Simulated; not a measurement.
**The substitutional impurity Nb_Al in AlN (F-43m) at charge −1**

One charge state (−1) of a substitutional impurity in AlN (F-43m), run in a cell of 54 host atoms with 1 Al taken out and 1 Nb put in.

Calculated with an electronic-structure code; plane-wave PAW DFT, r2SCAN; relaxation and single points of a defect supercell at fixed charge in a uniform background.

## Step 1: Starting point

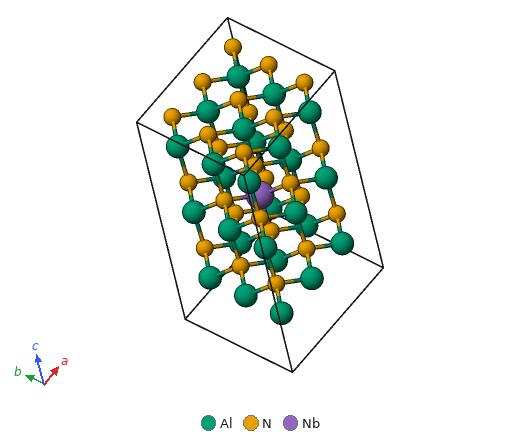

The cell as given, slightly off an axis (aluminium teal, nitrogen orange, niobium purple).

The cell holds 54 atoms: 26 Al, 27 N and 1 Nb. Cell: a = 9.269 Å, b = 9.269 Å, c = 9.269 Å, α = 60.0°, β = 60.0°, γ = 60.0°. It derives from AlN (space group F-43m). Nearest the centre at fractional (0.333, 0.667, 0.667): Nb35 at 0.00 Å, N34 at 1.89 Å, N30 at 1.89 Å, N18 at 1.89 Å, N36 at 1.89 Å, Al23 at 3.09 Å, Al31 at 3.09 Å, Al5 at 3.09 Å. The cell carries charge −1.

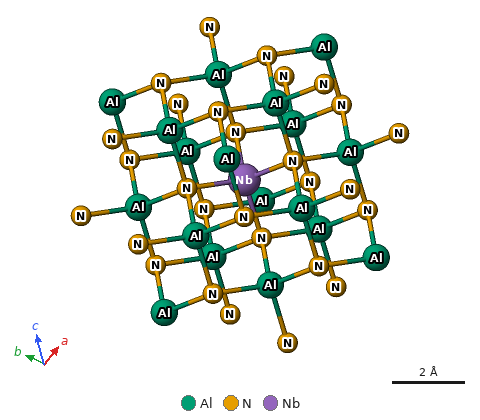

The atoms within 5 Å of the centre.

Structure file:

```xyz
54
Lattice="0.0000 6.5542 6.5542 6.5542 0.0000 6.5542 6.5542 6.5542 0.0000" Properties=species:S:1:pos:R:3 pbc="T T T"
Al    0.0000    0.0000    0.0000
N     1.0924    1.0924    1.0924
Al    2.1847    2.1847    0.0000
N     3.2771    3.2771    1.0924
Al    4.3695    4.3695    0.0000
N     5.4618    5.4618    1.0924
Al    2.1847    0.0000    2.1847
N     3.2771    1.0924    3.2771
Al    4.3695    2.1847    2.1847
N     5.4618    3.2771    3.2771
Al    6.5542    4.3695    2.1847
N     7.6466    5.4618    3.2771
Al    4.3695    0.0000    4.3695
N     5.4618    1.0924    5.4618
Al    6.5542    2.1847    4.3695
N     7.6466    3.2771    5.4618
Al    8.7389    4.3695    4.3695
N     9.8313    5.4618    5.4618
Al    0.0000    2.1847    2.1847
N     1.0924    3.2771    3.2771
Al    2.1847    4.3695    2.1847
N     3.2771    5.4618    3.2771
Al    4.3695    6.5542    2.1847
N     5.4618    7.6466    3.2771
Al    2.1847    2.1847    4.3695
N     3.2771    3.2771    5.4618
Al    4.3695    4.3695    4.3695
N     5.4618    5.4618    5.4618
Al    6.5542    6.5542    4.3695
N     7.6466    7.6466    5.4618
Al    4.3695    2.1847    6.5542
N     5.4618    3.2771    7.6466
Al    6.5542    4.3695    6.5542
N     7.6466    5.4618    7.6466
Nb    8.7389    6.5542    6.5542
N     9.8313    7.6466    7.6466
Al    0.0000    4.3695    4.3695
N     1.0924    5.4618    5.4618
Al    2.1847    6.5542    4.3695
N     3.2771    7.6466    5.4618
Al    4.3695    8.7389    4.3695
N     5.4618    9.8313    5.4618
Al    2.1847    4.3695    6.5542
N     3.2771    5.4618    7.6466
Al    4.3695    6.5542    6.5542
N     5.4618    7.6466    7.6466
Al    6.5542    8.7389    6.5542
N     7.6466    9.8313    7.6466
Al    4.3695    4.3695    8.7389
N     5.4618    5.4618    9.8313
Al    6.5542    6.5542    8.7389
N     7.6466    7.6466    9.8313
Al    8.7389    8.7389    8.7389
N     9.8313    9.8313    9.8313
```

Known beforehand: the electronic dielectric constant, 4.64, and the static one, 8.51, computed on the host (DFPT, PBEsol, on the r2SCAN cell), and a cell off the functional's own equilibrium shifts the ionic part.

The cell's shortest repeat is 9.3 Å.

The run is spin-polarised, with the moment locked to 1 μB.

## Step 2: Relaxing the atoms, r2SCAN

Random displacements of about 0.05 Å break the site symmetry at the start, so that the relaxation can reach a distorted minimum if there is one. Forces are taken at one point at (¼, ¼, ¼). The cell holds 1 electron more than the neutral one, with a uniform background that keeps it neutral on the whole. The electron count is odd, so at least one spin is unpaired; this run locks the moment at 1 μB.

Contents of qm1_M1.relax/input.yaml:

```yaml
crystal:
  lattice:
    - [0.0, 6.55418986, 6.55418986]
    - [6.55418986, 0.0, 6.55418986]
    - [6.55418986, 6.55418986, 0.0]
  atoms:
    - { symbol: Al, position: [0.0, 0.0, 0.0] }
    - { symbol: "N", position: [0.08333333, 0.08333333, 0.08333333] }
    - { symbol: Al, position: [0.0, 0.0, 0.33333333] }
    - { symbol: "N", position: [0.08333333, 0.08333333, 0.41666667] }
    - { symbol: Al, position: [0.0, 0.0, 0.66666667] }
    - { symbol: "N", position: [0.08333333, 0.08333333, 0.75] }
    - { symbol: Al, position: [0.0, 0.33333333, 0.0] }
    - { symbol: "N", position: [0.08333333, 0.41666667, 0.08333333] }
    - { symbol: Al, position: [0.0, 0.33333333, 0.33333333] }
    - { symbol: "N", position: [0.08333333, 0.41666667, 0.41666667] }
    - { symbol: Al, position: [0.0, 0.33333333, 0.66666667] }
    - { symbol: "N", position: [0.08333333, 0.41666667, 0.75] }
    - { symbol: Al, position: [0.0, 0.66666667, 0.0] }
    - { symbol: "N", position: [0.08333333, 0.75, 0.08333333] }
    - { symbol: Al, position: [0.0, 0.66666667, 0.33333333] }
    - { symbol: "N", position: [0.08333333, 0.75, 0.41666667] }
    - { symbol: Al, position: [0.0, 0.66666667, 0.66666667] }
    - { symbol: "N", position: [0.08333333, 0.75, 0.75] }
    - { symbol: Al, position: [0.33333333, 0.0, 0.0] }
    - { symbol: "N", position: [0.41666667, 0.08333333, 0.08333333] }
    - { symbol: Al, position: [0.33333333, 0.0, 0.33333333] }
    - { symbol: "N", position: [0.41666667, 0.08333333, 0.41666667] }
    - { symbol: Al, position: [0.33333333, 0.0, 0.66666667] }
    - { symbol: "N", position: [0.41666667, 0.08333333, 0.75] }
    - { symbol: Al, position: [0.33333333, 0.33333333, 0.0] }
    - { symbol: "N", position: [0.41666667, 0.41666667, 0.08333333] }
    - { symbol: Al, position: [0.33333333, 0.33333333, 0.33333333] }
    - { symbol: "N", position: [0.41666667, 0.41666667, 0.41666667] }
    - { symbol: Al, position: [0.33333333, 0.33333333, 0.66666667] }
    - { symbol: "N", position: [0.41666667, 0.41666667, 0.75] }
    - { symbol: Al, position: [0.33333333, 0.66666667, 0.0] }
    - { symbol: "N", position: [0.41666667, 0.75, 0.08333333] }
    - { symbol: Al, position: [0.33333333, 0.66666667, 0.33333333] }
    - { symbol: "N", position: [0.41666667, 0.75, 0.41666667] }
    - { symbol: Nb, position: [0.33333333, 0.66666667, 0.66666667], spin: 1.0 }
    - { symbol: "N", position: [0.41666667, 0.75, 0.75] }
    - { symbol: Al, position: [0.66666667, 0.0, 0.0] }
    - { symbol: "N", position: [0.75, 0.08333333, 0.08333333] }
    - { symbol: Al, position: [0.66666667, 0.0, 0.33333333] }
    - { symbol: "N", position: [0.75, 0.08333333, 0.41666667] }
    - { symbol: Al, position: [0.66666667, 0.0, 0.66666667] }
    - { symbol: "N", position: [0.75, 0.08333333, 0.75] }
    - { symbol: Al, position: [0.66666667, 0.33333333, 0.0] }
    - { symbol: "N", position: [0.75, 0.41666667, 0.08333333] }
    - { symbol: Al, position: [0.66666667, 0.33333333, 0.33333333] }
    - { symbol: "N", position: [0.75, 0.41666667, 0.41666667] }
    - { symbol: Al, position: [0.66666667, 0.33333333, 0.66666667] }
    - { symbol: "N", position: [0.75, 0.41666667, 0.75] }
    - { symbol: Al, position: [0.66666667, 0.66666667, 0.0] }
    - { symbol: "N", position: [0.75, 0.75, 0.08333333] }
    - { symbol: Al, position: [0.66666667, 0.66666667, 0.33333333] }
    - { symbol: "N", position: [0.75, 0.75, 0.41666667] }
    - { symbol: Al, position: [0.66666667, 0.66666667, 0.66666667] }
    - { symbol: "N", position: [0.75, 0.75, 0.75] }
  host:
    repeats: [3, 3, 3]
    atoms:
      - { symbol: Al, position: [0.0, 0.0, 0.0] }
      - { symbol: "N", position: [0.25, 0.25, 0.25] }
total_charge: -1
basis:
  ecutwfc: 500
  xc_grid: 2
hamiltonian:
  xc: r2scan
  pseudopotentials: { kind: paw, paw: { folder: soft_1 } }
kpoints:
  mp_grid: { grid: [1, 1, 1], shift: [0.25, 0.25, 0.25] }
magnetization:
  spin_polarized: true
  initial_magnetization: 1
  spin_locking: { lock_magnetization: hard }
scf:
  occupations: { method: fixed }
  max_iter: 80
output:
  forces: true
  charged_corrections:
    epsilon: 4.64
    static_epsilon: 8.51
    defect_position: [0.333333, 0.666667, 0.666667]
relax:
  f_tol: 0.02
  max_steps: 80
  random_displacement: { amplitude: 0.05, seed: 3539 }
checkpoint:
  write: "../qm1_M1.relax.run"
  compress: false
  write_wavefunctions: true
  write_every: 100000
```

Run with:

```sh
> dft run input.yaml --threads 4 --pin off --max-ram 7536MiB --backend cpu --events-out ev --progress --plain --runs-dir out
```

Numbers of over 12 decimals in the logs are rounded to 6 here.

The program printed:

```text
[... repeated set-up lines and file paths are left out, and long positions are rounded to six places ...]
Warning: This run holds its total moment fixed (magnetization.spin_locking.lock_magnetization: hard) and mixes its density by anderson or broyden (scf.mixing.algorithm, typed or taken by auto). [...]
Engine: dft, aarch64-unknown-linux-gnu
Pseudopotentials: kind: paw
Pseudopotential: Al, paw, valence charge 3, recommended cutoff 500 eV (meta_gga), soft_1/Al.paw
Pseudopotential: N, paw, valence charge 5, recommended cutoff 500 eV (meta_gga), soft_1/N.paw
Pseudopotential: Nb, paw, valence charge 13, recommended cutoff 500 eV (meta_gga), soft_1/Nb.paw
Functional definition: r2SCAN
  parameter k0 = 0.174
  parameter k1 = 0.065
  parameter a1 = 4.9479
  exchange = r2scan_x(k0 = k0, k1 = k1, a1 = a1)
  correlation = r2scan_c
Crystal: 54 atoms, lattice volume = 563.102 Å³
Basis set: ecut = 500 eV, 14331 PW (Γ), exchange–correlation on 144×144×144 points (8 copies of the dense FFT grid, shifted against one another)
Bands: 168, of which v1, the nominal top of the filled ones, is band 114 counted from 1 (113 counted from 0)
Symmetry: 1 space group operations
k-points: 1
Non-local potential: Al, projectors of the file, l = 0: 2, l = 1: 2, l = 2: 1
Non-local potential: N, projectors of the file, l = 0: 2, l = 1: 2, l = 2: 1
Non-local potential: Nb, projectors of the file, l = 0: 3, l = 1: 2, l = 2: 2, l = 3: 1
PAW form: soft (Blöchl's): semilocal exchange-correlation on the pseudo side does not see the compensation charge
PAW frozen core: Al, regenerated for the run's functional (the file was generated under x = pbe(κ = 0.804, μ = 0.219515), c = pbe(β = 0.066725))
PAW frozen core: N, regenerated for the run's functional (the file was generated under x = pbe(κ = 0.804, μ = 0.219515), c = pbe(β = 0.066725))
PAW frozen core: Nb, regenerated for the run's functional (the file was generated under x = pbe(κ = 0.804, μ = 0.219515), c = pbe(β = 0.066725))
PAW one-centre angular grid: Al, 302 points (default); XC on 160 Gauss nodes
PAW one-centre angular grid: N, 302 points (default); XC on 160 Gauss nodes
PAW one-centre angular grid: Nb, 590 points (default); XC on 160 Gauss nodes
Initial density: superposition of atomic densities (chi_scale 0.1, normalization cell, long waves kept (reshape's long-wave potential 0.20 eV rms))
Starting moments: Σ|m| = 1 μB on 1 of 54 sites
Initial wavefunctions: pseudopotential atomic-orbital guess
Functional: x = r2scan, c = r2scan; τ floored in thin density (d = 2e-4 eV/Å³)
SCF iter   1: F=—  HF=-29095.690672 eV  |F-HF|=—  |Δ(HF+E_count)|=         —  Δρ=6.54e-2 (↑6.52e-2 ↓6.54e-2)  dr2=1.24e2  dr2_τ=3.65e0  dr2_m=1.47e-1  M=1.000 μB ∫|m|=1.119 μB  β_m=1.20  ethr=3.10e-3  ⟨swp⟩=4.0  Hψ=1086  notcnv=0  defer=100
preconditioner: auto → Resta (q_TF=auto, 2.345 Å⁻¹)  ε∞=3.4  [insulator: Δε(μ)=0.016 eV  Ē_g=14.928 eV  n_scr=112 (ndim 8)  ℏωp=23.2 eV  f_vac=0.000  ε∞_Penn≈3.4]
spin=Collinear: Resta preconditioning applied to the charge; magnetization (m = ρ↑ − ρ↓) channel mixes plain (no charge-response kernel on spin).
SCF iter   2: F=—  HF=-29073.189177 eV  |F-HF|=—  |Δ(HF+E_count)|=    2.25e1  Δρ=3.46e-2 (↑3.42e-2 ↓3.46e-2)  dr2=3.27e1  dr2_τ=2.78e-1  dr2_m=3.94e-2  M=1.000 μB ∫|m|=1.863 μB  β_m=1.20  ethr=3.10e-3  ⟨swp⟩=3.0  Hψ=592  notcnv=0  defer=102  κ⁻¹=1.0e0(r=1)
SCF iter   3: F=—  HF=-29069.930474 eV  |F-HF|=—  |Δ(HF+E_count)|=    3.26e0  Δρ=1.79e-2 (↑1.77e-2 ↓1.79e-2)  dr2=5.06e0  dr2_τ=7.48e-2  dr2_m=7.36e-3  M=1.000 μB ∫|m|=2.457 μB  β_m=1.20  ethr=3.10e-3  ⟨swp⟩=3.0  Hψ=652  notcnv=0  defer=103  κ⁻¹=1.0e-1(r=2)
SCF iter   4: F=—  HF=-29070.322934 eV  |F-HF|=—  |Δ(HF+E_count)|=   3.92e-1  Δρ=1.24e-2 (↑1.24e-2 ↓1.24e-2)  dr2=1.72e0  dr2_τ=2.74e-2  dr2_m=5.12e-3  M=1.000 μB ∫|m|=2.463 μB  β_m=1.20  ethr=2.23e-3  ⟨swp⟩=2.5  Hψ=406  notcnv=0  defer=103  κ⁻¹=9.1e-3(r=3)
SCF iter   5: F=—  HF=-29070.495671 eV  |F-HF|=—  |Δ(HF+E_count)|=   1.73e-1  Δρ=3.57e-3 (↑3.44e-3 ↓3.57e-3)  dr2=2.69e-1  dr2_τ=2.38e-3  dr2_m=1.66e-3  M=1.000 μB ∫|m|=2.323 μB  β_m=1.20  ethr=7.56e-4  ⟨swp⟩=2.0  Hψ=359  notcnv=0  defer=105  κ⁻¹=1.4e-3(r=4)
SCF iter   6: F=—  HF=-29070.519247 eV  |F-HF|=—  |Δ(HF+E_count)|=   2.36e-2  Δρ=2.14e-3 (↑2.14e-3 ↓1.42e-3)  dr2=5.76e-2  dr2_τ=1.76e-3  dr2_m=6.47e-3  M=1.000 μB ∫|m|=2.365 μB  β_m=1.20  ethr=1.18e-4  ⟨swp⟩=2.0  Hψ=359  notcnv=0  defer=105  κ⁻¹=9.4e-4(r=5)
SCF iter   7: F=—  HF=-29070.535473 eV  |F-HF|=—  |Δ(HF+E_count)|=   1.62e-2  Δρ=1.16e-3 (↑1.16e-3 ↓8.02e-4)  dr2=2.62e-2  dr2_τ=3.32e-4  dr2_m=8.15e-4  M=1.000 μB ∫|m|=2.369 μB  β_m=1.20  ethr=2.54e-5  ⟨swp⟩=3.0  Hψ=476  notcnv=0  defer=105  κ⁻¹=1.2e-4(r=6)
SCF iter   8: F=—  HF=-29070.537276 eV  |F-HF|=—  |Δ(HF+E_count)|=   1.80e-3  Δρ=4.95e-4 (↑4.84e-4 ↓4.95e-4)  dr2=3.61e-3  dr2_τ=7.03e-5  dr2_m=1.03e-4  M=1.000 μB ∫|m|=2.374 μB  β_m=1.20  ethr=1.16e-5  ⟨swp⟩=3.0  Hψ=477  notcnv=0  defer=105  κ⁻¹=2.7e-5(r=7)
SCF iter   9: F=—  HF=-29070.538280 eV  |F-HF|=—  |Δ(HF+E_count)|=   1.00e-3  Δρ=2.82e-4 (↑2.66e-4 ↓2.82e-4)  dr2=1.17e-3  dr2_τ=1.66e-5  dr2_m=3.68e-5  M=1.000 μB ∫|m|=2.378 μB  β_m=1.20  ethr=1.59e-6  ⟨swp⟩=2.0  Hψ=565  notcnv=0  defer=105  κ⁻¹=7.2e-6(r=8)
[...]
relax step   6: F+E_penalty+E_count = -29073.41961379 eV  Δ(F+E_penalty+E_count) = -1.434e-3 eV  max|allowed force component| = 1.959e-2 eV/Å  Δτ_max = 0.0057 Å  (8 SCF iters, dr2 threshold 5.12e-7 eV, accepted)
[...]
relax step   7: F+E_penalty+E_count = -29073.41961382 eV  Δ(F+E_penalty+E_count) = -2.470e-8 eV  max|allowed force component| = 1.961e-2 eV/Å  Δτ_max = 0.0000 Å  (2 SCF iters, accepted)
NSCF: frozen V_eff on 1 k-points
the band table was solved once a step of the walk had ended and its energy, with any forces and stress, was formed, with the checks that follow a solve (1917 applications of the Hamiltonian). They found nothing against the state; [...]
iter 1 solved again at ethr=3.39e-11 eV; its pass at ethr=3.10e-3 eV (dr2=7.71e-8 eV) is discarded
SCF iter   1: F=—  HF=-29073.419614 eV  |F-HF|=—  |Δ(HF+E_count)|=         —  Δρ=2.15e-6 (↑2.15e-6 ↓1.78e-6)  dr2=7.72e-8  dr2_τ=5.71e-10  dr2_m=7.94e-10  M=1.000 μB ∫|m|=2.497 μB  β_m=1.20  ethr=3.39e-11  ⟨swp⟩=1.0  Hψ=940  notcnv=0
SCF iter   2: F=-29073.419614 eV  HF=-29073.419614 eV  |F-HF|=1.40e-8  |Δ(HF+E_count)|=   1.70e-8  Δρ=1.74e-6 (↑1.74e-6 ↓1.48e-6)  dr2=5.39e-8  dr2_τ=3.21e-10  dr2_m=2.65e-10  M=1.000 μB ∫|m|=2.497 μB  ethr=3.39e-11  ⟨swp⟩=3.0  Hψ=798  notcnv=0
SCF 8 converged in 2 iterations: F = -29073.419614 eV  dr2 = 5.39e-8
NSCF: frozen V_eff on 1 k-points
the band table was solved once a step of the walk had ended and its energy, with any forces and stress, was formed, with the checks that follow a solve (1307 applications of the Hamiltonian). They found nothing against the state; [...]
SCF converged after 2 iterations
Stability not checked: this state was not tested for a lower state beside it, because the mixer in use, unlike msr1, does not test its closes by its own steps (another_mixer; see scf.mixing.algorithm and scf.lower_state_search)
Magnetization: 1.0000 μB (114.0000 up, 113.0000 down)
Absolute magnetization: 2.5317 μB (∫|ρ↑−ρ↓|, with the PAW one-centre terms)
Spin contamination: 0.9812 ħ² per cell (⟨S²⟩ above its minimum at these occupations)
Per-site moments (μB) at R_I (Å): [(-0.000813811, 0.769811), (-0.00144054, 0.777588), (0.000519978, 0.779018), [... 51 left out ...]
Free energy (F): -29073.419614 eV
Harris-Foulkes:  -29073.419614 eV  (|F-HF|=1.40e-8)
Internal energy: -29073.419614 eV  (E = F + TS)
E sigma→0 (E₀):  -29073.419614 eV
Fermi energy:    10.612207 (↑ 10.612207, ↓ 10.489228) eV
--- Per-component energies (eV) ---
  E_band       = 199.915704
  E_kinetic    = 4645.093280
  E_local      = -6911.053198  (includes V_loc(G=0)·N_el)
  E_nonlocal   = 1267.503806
  E_hartree    = 2595.484309
  E_xc         = -2736.575723
  E_vxc        = -3390.075404  (∫ρ·V_xc dr)
  E_paw        = -18963.178858  (= ΣΔE_a)
  E_vpaw       = -785.582221  (= ΣTr[D̂ρ^β])
  E_aug_tail   = -0.000150  (compensation charges beyond the density's cutoff)
  E_vtau       = 183.057643  (kinetic-family band-sum trace: ∫τ·v_τ [+ j·A + Jᵃ·Aᵃ] dr)
  E_ewald      = -8968.139590
  E_core_change = -2.553490  (= ΣΔE_core)
  E_smearing   = -0.000000  (= −TS)
  E_closure    = -0.000000  (closes the sum)
  E_deformation_potential = -17.590299  (in the stress; not in F)
  Σ components = -29073.419614   (vs F -29073.419614, Δ=0.00e0)
--- Forces (eV/Å), atoms counted from 1 ---
  atom   1  Al    -0.00144967     0.00180196     0.00150523
  atom   2  N      0.00424310     0.00011419    -0.00651710
  [... 2 atoms left out ...]
  atom   5  Al     0.00943495     0.00223772    -0.00460266
  [... 7 atoms left out ...]
  atom  13  Al     0.00215039    -0.00158491    -0.00756981
  [... 4 atoms left out ...]
  atom  18  N     -0.00231707    -0.01288892    -0.00201340
  [... 4 atoms left out ...]
  atom  23  Al     0.00574100    -0.00899928    -0.00409991
  [... 6 atoms left out ...]
  atom  30  N     -0.00734259     0.00043923     0.00561476
  atom  31  Al     0.01983719     0.01524018    -0.00456994
  [... 2 atoms left out ...]
  atom  34  N     -0.01273103    -0.01600045    -0.00240393
  atom  35  Nb     0.01037629     0.01942684     0.01095217
  atom  36  N     -0.00094153    -0.00110390    -0.00045541
  [... 16 atoms left out ...]
  atom  53  Al     0.00668647     0.00483744    -0.00353045
  [... 1 atom left out ...]
  max |Σ_I F_I| component: 1.16e-2 eV/Å
--- Charged-cell corrections in eV (Makov–Payne, q = -1.000 e, ε = 8.510) ---
  F (periodic)     = -29073.419614  (uncorrected; the corrections below are reported, never added to it)
  E_corr1          = +0.295917  (monopole, q²α_M/2εL)
  F Makov-Payne    = -29073.123697  (F + E_corr1; no measured alignment; for a localised charge, not one spread in a band: unchecked)
  no potential alignment in this run, which stands beside a crystal: run the host's input off dft write-host-input, and read the two finished runs by dft place-levels (neither reads a slab, a wire or a sheet, whose cell leaves a vacuum)
--- Band table (eV) ---
  k-point 0 ↑: bands = ["-46.5993", "-22.4115", "-22.3928", "-22.0123", [... 160 left out ...] "18.4458", "18.5615", "18.6120", "18.6564"]
  k-point 0 ↓: bands = ["-45.8320", "-21.6103", "-21.6073", "-20.8597", [... 160 left out ...] "18.4670", "18.5499", "18.6236", "18.6594"]
--- Relaxed structure (7 steps of the walk, 7 accepted, 0 SCFs on fresh bases) ---
  F+E_penalty+E_count = -29073.41961382 eV   max|allowed force component| = 1.961e-2 eV/Å
  atoms:
    - { symbol: Al, position: [-0.000986, 0.001310, 0.000273] }
    - { symbol: N, position: [0.083118, 0.085096, 0.082287] }
    [... 2 atoms left out ...]
    - { symbol: Al, position: [-0.004153, 0.006070, 0.663740] }
    [... 7 atoms left out ...]
    - { symbol: Al, position: [0.004610, 0.665007, 0.000502] }
    [... 4 atoms left out ...]
    - { symbol: N, position: [0.055948, 0.763680, 0.753407] }
    [... 4 atoms left out ...]
    - { symbol: Al, position: [0.334443, 0.004909, 0.663999] }
    [... 6 atoms left out ...]
    - { symbol: N, position: [0.428689, 0.391022, 0.753163] }
    - { symbol: Al, position: [0.329750, 0.664613, -0.000152] }
    [... 2 atoms left out ...]
    - { symbol: N, position: [0.422557, 0.757248, 0.397047] }
    - { symbol: Nb, position: [0.321540, 0.656761, 0.696965] }
    - { symbol: N, position: [0.427308, 0.762235, 0.752456] }
    [... 16 atoms left out ...]
    - { symbol: Al, position: [0.670025, 0.669321, 0.663979] }
    [... 1 atom left out ...]
```

The job ended after 2.4 min (4 threads of Arm Neoverse V1, shared host; peak memory 1.9 GiB).

(Part 1 of 2 ends here.)

[Logs are printed without paths, hosts, clocks, repeated set-up lines and the standing remarks that a program may print on its own settings, such as how far it seeks lower states.]

[Hosts, paths, dates, database ids (printed as entryN), source tags and the programs' standing remarks are cut or masked in the printed files.]

[A defect's name tells the site on which it was built; relaxed atoms can leave that site.]

[For some hosts the program warned that the k-mesh of the response run may be too coarse for force constants and the static dielectric constant; such warnings are not shown here.]
